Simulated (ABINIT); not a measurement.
## NaHF2: electron–phonon self-energy of the band edges in ABINIT

How far do phonons shift the band edges of NaHF2, and how fast does the sum over wavevectors converge?

Method: DFT PBEsol, scalar-relativistic, plane waves, PseudoDojo norm-conserving pseudopotentials, in ABINIT 10.8.3.

## (1) The starting structure

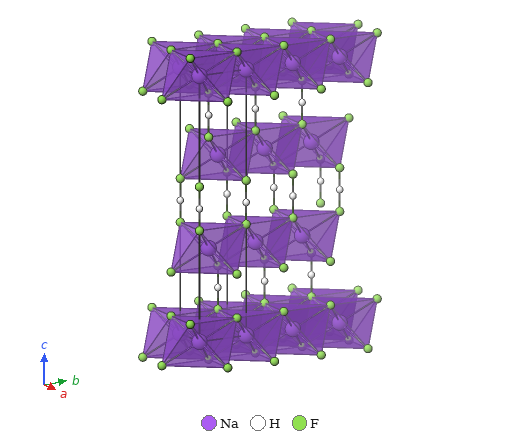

The starting structure, seen slightly off an axis (sodium purple, hydrogen white, fluorine green). 1×3×1 cells are drawn. This picture shows the conventional cell, with its axes. Some periodic images of atoms are drawn too.

## (2) Relaxing the structure

Band edges move by tens of meV for each per cent of volume, so cell and ions are relaxed before anything is read from the bands.

relax.abi

```
# relaxation
ionmov 2
optcell 2
ecutsm 0.5
dilatmx 1.08
ntime 40
tolmxf 2.0d-06
tolvrs 1.0d-14
prtwf 0
prtden 0
chksymtnons 0

# basis, mesh and filling
ecut 44.0
ngkpt 6 6 6
nshiftk 1
shiftk 0.0 0.0 0.0
istwfk *1
occopt 1
nband 12
nstep 100
diemac 9.0
prtebands 0
prtgsr 0

# cell and atoms
acell 3*1.0 Angstrom
rprim 
    1.737 1.00285742 4.58333333
    -1.737 1.00285742 4.58333333
    0.0 -2.00571484 4.58333333
ntypat 3
znucl 11 1 9
natom 4
typat 1 2 3 3
xred 
    0.0 0.0 0.0
    0.5 0.5 0.5
    0.4176 0.4176 0.4176
    0.5824 0.5824 0.5824
pp_dirpath "./pseudo"
pseudos "Na.upf, H.upf, F.upf"
```

The run is started by

```sh
> OMP_NUM_THREADS=1 mpirun -n 4 abinit relax.abi > relax.log
```

Numbers of over 12 decimals in the logs are rounded to 6 here.

The log of the run:

```text
- input  file    -> relax.abi
- output file    -> relax.abo
- root for input  files -> relaxi
- root for output files -> relaxo

 Symmetries : space group R-3 m (#166); Bravais hR (rhombohedral)
================================================================================
 Values of the parameters that define the memory need of the present run
     intxc =       0    ionmov =       2      iscf =       7    lmnmax =       5
[...]
xangst      5.2771026856E-19  2.4592353946E-19  1.8993245563E-20
[...]
xcart      9.9722788141E-19  4.6472813750E-19  3.5892032356E-20
[...]
xred      1.9390920668E-19 -1.0950259940E-19 -8.0249198016E-20
[...]
4.1687708240E-01  4.1687708240E-01  4.1687708240E-01
                       5.8312291760E-01  5.8312291760E-01  5.8312291760E-01
            znucl       11.00000    1.00000    9.00000

================================================================================
[key lines of the parts left out:]
pressure_GPa:  -2.0126E-04
Total energy (etotal) [Ha]= -9.54892704598666E+01
```

Elapsed: 5.8 min, on 4 MPI ranks of Arm Neoverse V1, shared host; peak memory 0.16 GiB.

Relaxation path:

| step | energy less that of the first step (eV) | largest force (eV/Å) | volume (Å³) |
| --- | --- | --- | --- |
| 1 | 0.0000 | 0.2039 | 47.90 |
| 2 | -0.0009 | 0.1094 | 47.94 |
| 3 | -0.0012 | 0.0213 | 47.96 |
| 4 | -0.0012 | 0.0132 | 47.95 |
| 5 | -0.0014 | 0.0136 | 47.81 |
| 6 | -0.0014 | 0.0076 | 47.76 |
| 7 | -0.0014 | 0.0017 | 47.74 |
| 8 | -0.0014 | 0.0073 | 47.75 |
| 9 | -0.0014 | 0.0144 | 47.78 |
| 10 | -0.0015 | 0.0143 | 47.82 |
| 11 | -0.0015 | 0.0067 | 47.87 |
| 12 | -0.0015 | 0.0012 | 47.87 |
| 13 | -0.0015 | 0.0000 | 47.87 |

```csv
"conventional cell, symmetrised",before,after,change
a (Å),3.474,3.479,+0.1 %
b (Å),3.474,3.479,+0.1 %
c (Å),13.750,13.706,-0.3 %
volume (Å³/atom),11.98,11.97,-0.1 %
```

Final coordinates:

```cif
data_structure
_symmetry_space_group_name_H-M 'P 1'
_symmetry_Int_Tables_number 1
_cell_length_a 4.9905
_cell_length_b 4.9905
_cell_length_c 4.9905
_cell_angle_alpha 40.793
_cell_angle_beta 40.793
_cell_angle_gamma 40.793
_cell_volume 47.87
loop_
_atom_site_label
_atom_site_type_symbol
_atom_site_fract_x
_atom_site_fract_y
_atom_site_fract_z
_atom_site_occupancy
Na1 Na 0.00000 0.00000 0.00000 1
H2 H 0.50000 0.50000 0.50000 1
F3 F 0.41688 0.41688 0.41688 1
F4 F 0.58312 0.58312 0.58312 1
```

This step gave:

| Quantity | Value |
| --- | --- |
| free energy | -2598.3954 eV |
| volume per atom | 11.97 Å³ |
| pressure | -2.01e-4 GPa |

The relaxation ends with a largest force of 3.1e-5 eV/Å.

## (3) Ground state

The ground state, with its potential written out for the Sternheimer part of the self-energy.

gs.abi

```
# ground state
tolvrs 1.0d-16
prtden 1
prtwf 1

# basis, mesh and filling
ecut 44.0
ngkpt 6 6 6
nshiftk 1
shiftk 0.0 0.0 0.0
istwfk *1
occopt 1
nband 12
nstep 100
diemac 9.0
prtebands 0
prtgsr 0

# cell and atoms
acell 3*1.0 Angstrom
rprim 
    1.739254238 1.004158902 4.568529189
    -1.739254238 1.004158902 4.568529189
    0.0 -2.008317805 4.568529189
ntypat 3
znucl 11 1 9
natom 4
typat 1 2 3 3
xred 
    0.0 0.0 0.0
    0.5 0.5 0.5
    0.4168770824 0.4168770824 0.4168770824
    0.5831229176 0.5831229176 0.5831229176
pp_dirpath "./pseudo"
pseudos "Na.upf, H.upf, F.upf"

prtpot 1
```

The run is started by

```sh
> OMP_NUM_THREADS=1 mpirun -n 4 abinit gs.abi > gs.log
```

The log of the run:

```text
- input  file    -> gs.abi
- output file    -> gs.abo
- root for input  files -> gsi
- root for output files -> gso

 Symmetries : space group R-3 m (#166); Bravais hR (rhombohedral)
================================================================================
 Values of the parameters that define the memory need of the present run
     intxc =       0    ionmov =       0      iscf =       7    lmnmax =       5
     lnmax =       5     mgfft =      60  mpssoang =       3    mqgrid =    3001
[...]
0.02778    0.00463
           xangst      0.0000000000E+00  0.0000000000E+00  0.0000000000E+00
[...]
xcart      0.0000000000E+00  0.0000000000E+00  0.0000000000E+00
[...]
xred      0.0000000000E+00  0.0000000000E+00  0.0000000000E+00
[...]
4.1687708240E-01  4.1687708240E-01  4.1687708240E-01
                       5.8312291760E-01  5.8312291760E-01  5.8312291760E-01
            znucl       11.00000    1.00000    9.00000

================================================================================
[key lines of the parts left out:]
pressure_GPa:  -4.5581E-03
```

Elapsed: 42 s, on 4 MPI ranks; peak memory 0.14 GiB.

Numbers from this step:

```
pressure : -0.004558 GPa
```

The run ends at a pressure of 0.00 GPa.

## (4) Phonons and first-order potentials

Phonons and first-order potentials on the 3×3×3 mesh, with the field response for the long-range dipole terms.

dfpt.abi

```
ndtset 7

# common to the responses
getwfk_filepath "gso_WFK"
nqpt 1
kptopt 3
rfphon 1
rfatpol 1 4
rfdir 1 1 1
tolvrs 1.0d-08
prtpot 1
prtwf 0
prepgkk 0

# d/dk
qpt1 0.0 0.0 0.0
kptopt1 2
rfphon1 0
rfelfd1 2
iscf1 -3
tolvrs1 0.0
tolwfr1 1.0d-18
prtwf1 1
prtpot1 0

# zone centre: displacements and field
qpt2 0.0 0.0 0.0
kptopt2 2
rfelfd2 3
getddk2 1

# the other wavevectors
qpt3 0.3333333333 0.0 0.0
qpt4 0.3333333333 0.3333333333 0.0
qpt5 -0.3333333333 0.3333333333 0.0
qpt6 0.3333333333 0.3333333333 0.3333333333
qpt7 -0.3333333333 0.3333333333 0.3333333333
getwfq_filepath3 "gso_WFK"
getwfq_filepath4 "gso_WFK"
getwfq_filepath5 "gso_WFK"
getwfq_filepath6 "gso_WFK"
getwfq_filepath7 "gso_WFK"

# basis, mesh and filling
ecut 44.0
ngkpt 6 6 6
nshiftk 1
shiftk 0.0 0.0 0.0
istwfk *1
occopt 1
nband 12
nstep 100
diemac 9.0
prtebands 0
prtgsr 0

# cell and atoms
acell 3*1.0 Angstrom
rprim 
    1.739254238 1.004158902 4.568529189
    -1.739254238 1.004158902 4.568529189
    0.0 -2.008317805 4.568529189
ntypat 3
znucl 11 1 9
natom 4
typat 1 2 3 3
xred 
    0.0 0.0 0.0
    0.5 0.5 0.5
    0.4168770824 0.4168770824 0.4168770824
    0.5831229176 0.5831229176 0.5831229176
pp_dirpath "./pseudo"
pseudos "Na.upf, H.upf, F.upf"
```

The run is started by

```sh
> OMP_NUM_THREADS=1 mpirun -n 4 abinit dfpt.abi > dfpt.log
```

The log of the run:

```text
- input  file    -> dfpt.abi
- output file    -> dfpt.abo
- root for input  files -> dfpti
- root for output files -> dfpto

 DATASET    1 : space group R-3 m (#166); Bravais hR (rhombohedral)
================================================================================
 Values of the parameters that define the memory need for DATASET  1 (RF).
     intxc =       0      iscf =      -3    lmnmax =       5     lnmax =       5
     mgfft =      60  mpssoang =       3    mqgrid =    3001     natom =       4
[...]
[...]
                       outvars : Printing only first  50 k-points.
           xangst      0.0000000000E+00  0.0000000000E+00  0.0000000000E+00
[...]
xcart      0.0000000000E+00  0.0000000000E+00  0.0000000000E+00
[...]
xred      0.0000000000E+00  0.0000000000E+00  0.0000000000E+00
[...]
4.1687708240E-01  4.1687708240E-01  4.1687708240E-01
                       5.8312291760E-01  5.8312291760E-01  5.8312291760E-01
            znucl       11.00000    1.00000    9.00000

================================================================================
```

Wall time 1.9 h (4 MPI ranks); peak memory 0.34 GiB.

ε∞:

```
1.67 0.00 0.00
0.00 1.67 0.00
0.00 0.00 1.85
```

The principal values of the ε∞ are 1.67, 1.67 and 1.85.

## (5) Bands for the sum, k-mesh 3×3×3

The sum over wavevectors needs wavefunctions at k + q, with a few empty bands.

nscf3_22.abi

```
# bands on the mesh of the sum
iscf -2
getden_filepath "gso_DEN"
tolwfr 1.0d-16
nbdbuf 4
prtwf 1

# basis, mesh and filling
ecut 44.0
ngkpt 3 3 3
nshiftk 1
shiftk 0.0 0.0 0.0
istwfk *1
occopt 1
nband 26
nstep 100
diemac 9.0
prtebands 0
prtgsr 0

# cell and atoms
acell 3*1.0 Angstrom
rprim 
    1.739254238 1.004158902 4.568529189
    -1.739254238 1.004158902 4.568529189
    0.0 -2.008317805 4.568529189
ntypat 3
znucl 11 1 9
natom 4
typat 1 2 3 3
xred 
    0.0 0.0 0.0
    0.5 0.5 0.5
    0.4168770824 0.4168770824 0.4168770824
    0.5831229176 0.5831229176 0.5831229176
pp_dirpath "./pseudo"
pseudos "Na.upf, H.upf, F.upf"
```

The run is started by

```sh
> OMP_NUM_THREADS=1 mpirun -n 4 abinit nscf3_22.abi > nscf3_22.log
```

The log of the run:

```text
- input  file    -> nscf3_22.abi
- output file    -> nscf3_22.abo
- root for input  files -> nscf3_22i
- root for output files -> nscf3_22o

 Symmetries : space group R-3 m (#166); Bravais hR (rhombohedral)
================================================================================
 Values of the parameters that define the memory need of the present run
     intxc =       0    ionmov =       0      iscf =      -2    lmnmax =       5
     lnmax =       5     mgfft =      60  mpssoang =       3    mqgrid =    3001
[...]
wtk        0.03704    0.22222    0.22222    0.22222    0.07407    0.22222
           xangst      0.0000000000E+00  0.0000000000E+00  0.0000000000E+00
[...]
xcart      0.0000000000E+00  0.0000000000E+00  0.0000000000E+00
[...]
xred      0.0000000000E+00  0.0000000000E+00  0.0000000000E+00
[...]
4.1687708240E-01  4.1687708240E-01  4.1687708240E-01
                       5.8312291760E-01  5.8312291760E-01  5.8312291760E-01
            znucl       11.00000    1.00000    9.00000

================================================================================
```

Wall time 9.2 s (4 MPI ranks); peak memory 0.1 GiB.

Numbers from this step:

```yaml
gap_on_the_mesh_of_this_run: 6.972 eV
```

## (6) The electron–phonon self-energy, k-mesh 3×3×3, fine mesh 3×3×3

The Fan–Migdal and Debye–Waller terms at the band edges. High empty bands enter by the Sternheimer equation, and the divergence of polar coupling at the zone centre is integrated analytically.

eph_q3.abi

```
# electron-phonon self-energy
optdriver 7
eph_task 4
getddb_filepath "merged_DDB"
getdvdb_filepath "merged_DVDB"
getwfk_filepath "nscf3_22o_WFK"
getpot_filepath "gso_POT"
ddb_ngqpt 3 3 3
eph_ngqpt_fine 3 3 3
eph_stern 1
eph_intmeth 1
zcut 0.01 eV
tmesh 0.0 100.0 9
gw_qprange 0
symsigma 1
eph_frohl_ntheta 12
nfreqsp 241
freqspmax 2.4 eV
prtphdos 0
mixprec 1
boxcutmin 1.1
tolwfr 1.0d-14

# basis, mesh and filling
ecut 44.0
ngkpt 3 3 3
nshiftk 1
shiftk 0.0 0.0 0.0
istwfk *1
occopt 1
nband 22
nstep 100
diemac 9.0
prtebands 0
prtgsr 0

# cell and atoms
acell 3*1.0 Angstrom
rprim 
    1.739254238 1.004158902 4.568529189
    -1.739254238 1.004158902 4.568529189
    0.0 -2.008317805 4.568529189
ntypat 3
znucl 11 1 9
natom 4
typat 1 2 3 3
xred 
    0.0 0.0 0.0
    0.5 0.5 0.5
    0.4168770824 0.4168770824 0.4168770824
    0.5831229176 0.5831229176 0.5831229176
pp_dirpath "./pseudo"
pseudos "Na.upf, H.upf, F.upf"
```

mrgddb.in

```
merged_DDB
merged
6
dfpto_DS2_DDB
dfpto_DS3_DDB
dfpto_DS4_DDB
dfpto_DS5_DDB
dfpto_DS6_DDB
dfpto_DS7_DDB
```

mrgdv.in

```
merged_DVDB
merged
30
dfpto_DS2_POT1
dfpto_DS2_POT4
dfpto_DS2_POT7
dfpto_DS3_POT1
dfpto_DS3_POT2
dfpto_DS3_POT4
dfpto_DS3_POT5
dfpto_DS3_POT7
dfpto_DS3_POT8
dfpto_DS4_POT1
dfpto_DS4_POT3
dfpto_DS4_POT4
dfpto_DS4_POT6
dfpto_DS4_POT7
dfpto_DS4_POT9
dfpto_DS5_POT1
dfpto_DS5_POT3
dfpto_DS5_POT4
dfpto_DS5_POT6
dfpto_DS5_POT7
dfpto_DS5_POT9
dfpto_DS6_POT1
dfpto_DS6_POT4
dfpto_DS6_POT7
dfpto_DS7_POT1
dfpto_DS7_POT2
dfpto_DS7_POT4
dfpto_DS7_POT5
dfpto_DS7_POT7
dfpto_DS7_POT8
```

The run is started by

```sh
> OMP_NUM_THREADS=1 mpirun -n 4 abinit eph_q3.abi > eph_q3.log
```

The log of the run:

```text
- input  file    -> eph_q3.abi
- output file    -> eph_q3.abo
- root for input  files -> eph_q3i
- root for output files -> eph_q3o

 Symmetries : space group R-3 m (#166); Bravais hR (rhombohedral)
================================================================================
 Values of the parameters that define the memory need of the present run
     intxc =       0    ionmov =       0      iscf =       7    lmnmax =       5
     lnmax =       5     mgfft =      32  mpssoang =       3    mqgrid =    3001
[...]
typat      1  2  3  3
           xangst      0.0000000000E+00  0.0000000000E+00  0.0000000000E+00
[...]
xcart      0.0000000000E+00  0.0000000000E+00  0.0000000000E+00
[...]
xred      0.0000000000E+00  0.0000000000E+00  0.0000000000E+00
[...]
4.1687708240E-01  4.1687708240E-01  4.1687708240E-01
                       5.8312291760E-01  5.8312291760E-01  5.8312291760E-01
             zcut      3.67493222E-04 Hartree
            znucl       11.00000    1.00000    9.00000

================================================================================
```

Run time: 7.4 s. Hardware: 4 MPI ranks; peak memory 0.12 GiB.

Bands 1 to 12 are filled; E_QP and Z are left blank where the level sits near a pole and the linearised equation fails. Self energy, by row:

```csv
T (K),k1,k2,k3,band,E_KS (eV),E_QP (eV),E_QP - E_KS (eV),Re Sigma(E_KS) (eV),Im Sigma(E_KS) (eV),Z,Fan-Migdal (eV),Debye-Waller (eV)
0,0.3333,0.3333,0.3333,11,-3.488,-,-,1.28,-0.038,-,-11.54,12.82
0,0.3333,0.3333,0.3333,12,-3.488,-,-,1.28,-0.038,-,-11.54,12.82
0,0.3333,0.3333,0.3333,13,4.568,4.214,-0.354,-0.703,-0.013,0.503,-1.943,1.24
300,0.3333,0.3333,0.3333,11,-3.488,-,-,1.469,-0.077,-,-49.55,51.02
300,0.3333,0.3333,0.3333,12,-3.488,-,-,1.469,-0.077,-,-49.55,51.02
300,0.3333,0.3333,0.3333,13,4.568,-,-,-0.736,-0.029,-,-5.22,4.484
600,0.3333,0.3333,0.3333,11,-3.488,-,-,1.81,-0.159,-,-97.99,99.8
600,0.3333,0.3333,0.3333,12,-3.488,-,-,1.81,-0.159,-,-97.99,99.8
600,0.3333,0.3333,0.3333,13,4.568,-,-,-0.796,-0.054,-,-9.518,8.723
0,0,0,0,12,-3.644,-,-,1.111,-0.202,-,-9.829,10.94
0,0,0,0,13,3.484,2.821,-0.663,-0.7,0,0.946,-0.805,0.105
300,0,0,0,12,-3.644,-,-,1.329,-0.285,-,-37.78,39.11
300,0,0,0,13,3.484,2.809,-0.675,-0.748,-0.001,0.902,-1.07,0.321
600,0,0,0,12,-3.644,-,-,1.716,-0.446,-,-74.22,75.94
600,0,0,0,13,3.484,2.783,-0.701,-0.828,-0.002,0.847,-1.434,0.606
```

Non-adiabatic Allen-Heine-Cardona theory, fixed cell. Table of shift of the fundamental gap, on the mass shell by temperature:

```
temperature (K)  shift of the fundamental gap, on the mass shell (meV)
              0                                                  -1980
            100                                                  -2008
            200                                                  -2100
            300                                                  -2217
            400                                                  -2348
            500                                                  -2488
            600                                                  -2638
            700                                                  -2794
            800                                                  -2958
```

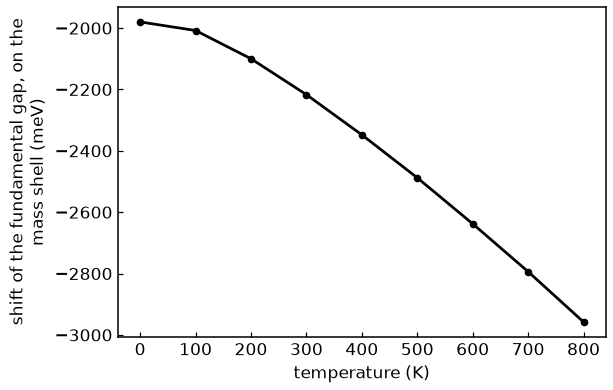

Shift of the fundamental gap, on the mass shell against temperature.

## (7) Self-energy, k-mesh 6×6×6, fine mesh 6×6×6

A denser mesh for the sum, with the potentials interpolated from the coarse one.

eph_q6.abi, as its differences from eph_q3.abi of step 6:

```diff
@@ -5,6 +5,6 @@
 getdvdb_filepath "merged_DVDB"
-getwfk_filepath "nscf3_22o_WFK"
+getwfk_filepath "nscf6_22o_WFK"
 getpot_filepath "gso_POT"
 ddb_ngqpt 3 3 3
-eph_ngqpt_fine 3 3 3
+eph_ngqpt_fine 6 6 6
 eph_stern 1
@@ -25,3 +25,3 @@
 ecut 44.0
-ngkpt 3 3 3
+ngkpt 6 6 6
 nshiftk 1
```

The run is started by

```sh
> OMP_NUM_THREADS=1 mpirun -n 4 abinit eph_q6.abi > eph_q6.log
```

The log of the run:

```text
- input  file    -> eph_q6.abi
- output file    -> eph_q6.abo
- root for input  files -> eph_q6i
- root for output files -> eph_q6o

 Symmetries : space group R-3 m (#166); Bravais hR (rhombohedral)
================================================================================
 Values of the parameters that define the memory need of the present run
     intxc =       0    ionmov =       0      iscf =       7    lmnmax =       5
     lnmax =       5     mgfft =      32  mpssoang =       3    mqgrid =    3001
[...]
typat      1  2  3  3
           xangst      0.0000000000E+00  0.0000000000E+00  0.0000000000E+00
[...]
xcart      0.0000000000E+00  0.0000000000E+00  0.0000000000E+00
[...]
xred      0.0000000000E+00  0.0000000000E+00  0.0000000000E+00
[...]
4.1687708240E-01  4.1687708240E-01  4.1687708240E-01
                       5.8312291760E-01  5.8312291760E-01  5.8312291760E-01
             zcut      3.67493222E-04 Hartree
            znucl       11.00000    1.00000    9.00000

================================================================================
```

Elapsed: 17 s, on 4 MPI ranks; peak memory 0.16 GiB; 70 s of CPU time.

Bands 1 to 12 are filled; E_QP and Z are left blank where the level sits near a pole and the linearised equation fails. Self energy, by row:

```
T (K)   k1   k2   k3  band  E_KS (eV)  E_QP (eV)  E_QP - E_KS (eV)  Re Sigma(E_KS) (eV)  Im Sigma(E_KS) (eV)      Z  Fan-Migdal (eV)  Debye-Waller (eV)
    0  0.5  0.5  0.5    11     -3.444          -                 -                1.027               -0.026      -           -12.15              13.18
    0  0.5  0.5  0.5    12     -3.444          -                 -                1.027               -0.026      -           -12.15              13.18
    0  0.5  0.5  0.5    13       5.24      5.029            -0.211               -0.355               -0.007  0.594           -2.189              1.833
  300  0.5  0.5  0.5    11     -3.444          -                 -                1.247               -0.128      -           -51.93              53.17
  300  0.5  0.5  0.5    12     -3.444          -                 -                1.247               -0.128      -           -51.93              53.17
  300  0.5  0.5  0.5    13       5.24          -                 -                 -0.4               -0.012      -           -7.449              7.048
  600  0.5  0.5  0.5    11     -3.444          -                 -                1.641                -0.34      -           -102.4              104.1
  600  0.5  0.5  0.5    12     -3.444          -                 -                1.641                -0.34      -           -102.4              104.1
  600  0.5  0.5  0.5    13       5.24          -                 -               -0.486               -0.025      -           -14.24              13.76
    0    0    0    0    12     -3.644          -                 -                1.001               -0.445      -           -10.34              11.34
    0    0    0    0    13      3.484      3.079            -0.405               -0.464               -0.001  0.874           -0.571              0.108
  300    0    0    0    12     -3.644          -                 -                1.093               -0.674      -           -41.58              42.67
  300    0    0    0    13      3.484      3.056            -0.428               -0.523               -0.002  0.819           -0.872              0.349
  600    0    0    0    12     -3.644          -                 -                1.266               -1.122      -           -81.77              83.03
  600    0    0    0    13      3.484      3.039            -0.445               -0.628               -0.004  0.708            -1.29              0.662
```

Non-adiabatic Allen-Heine-Cardona theory, fixed cell. Table of shift of the fundamental gap, on the mass shell by temperature:

```csv
temperature (K),"shift of the fundamental gap, on the mass shell (meV)"
0,-1491
100,-1521
200,-1630
300,-1770
400,-1926
500,-2093
600,-2269
700,-2454
800,-2647
```

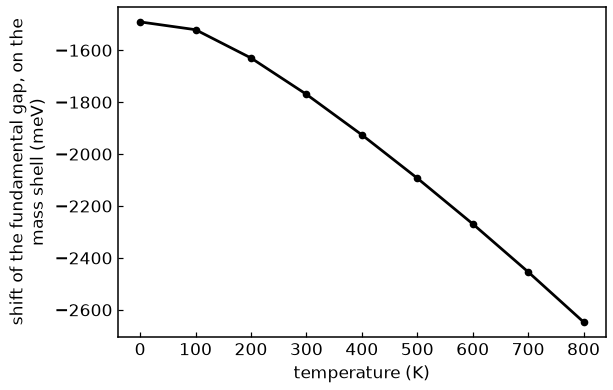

Shift of the fundamental gap, on the mass shell, plotted against temperature.

On the mass shell the zero-point shift moves by +489 meV from the mesh before. The band edge has moved to another point of the mesh, so part of the change comes from another state.

(Continued in part 2 of 3.)

[Launcher and loader lines and one remark on files are left out of these logs.]

[Logs are printed without paths, hosts, clocks, repeated set-up lines and the standing remarks that a program may print on its own settings, such as how far it seeks lower states.]

[Hosts, paths, dates, database ids (printed as entryN), source tags and the programs' standing remarks are cut or masked in the printed files.]
